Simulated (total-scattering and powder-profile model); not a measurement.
# Distances between atoms in MnAu₄: the function G(r)

MnAu₄, tetragonal, space group I4/m (No. 87), with a = 6.531 Å and c = 4.002 Å (computed by DFT). Total scattering of neutrons by this structure would give the G(r) below, computed and cut at Q = 30 Å⁻¹.

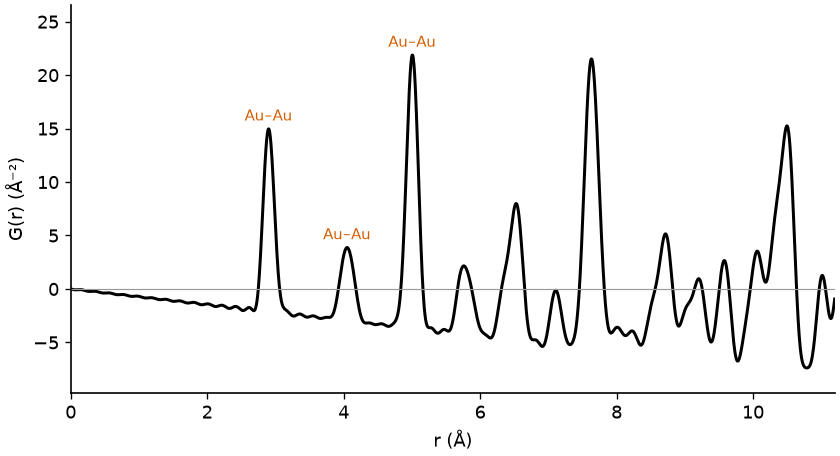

Au–Au pairs make the first peak, at 2.90 Å. In the structure Au has nine Au neighbours at 2.85 to 2.98 Å. Mn–Au pairs at 2.86 to 2.93 Å lie under the same peak or beside it. Next come Au–Au pairs at 4.00 to 4.14 Å, Mn–Mn pairs at 4.00 Å and Mn–Au pairs at 4.15 Å. Mn scatters neutrons with the opposite phase, so pairs of Mn with Au give minima instead of peaks. Below the first distance there are no pairs, so G(r) falls along −4πρ₀r, here with ρ₀ = 0.059 atoms/Å³; the ripples on that line and between the peaks come from the cut at Q = 30 Å⁻¹.
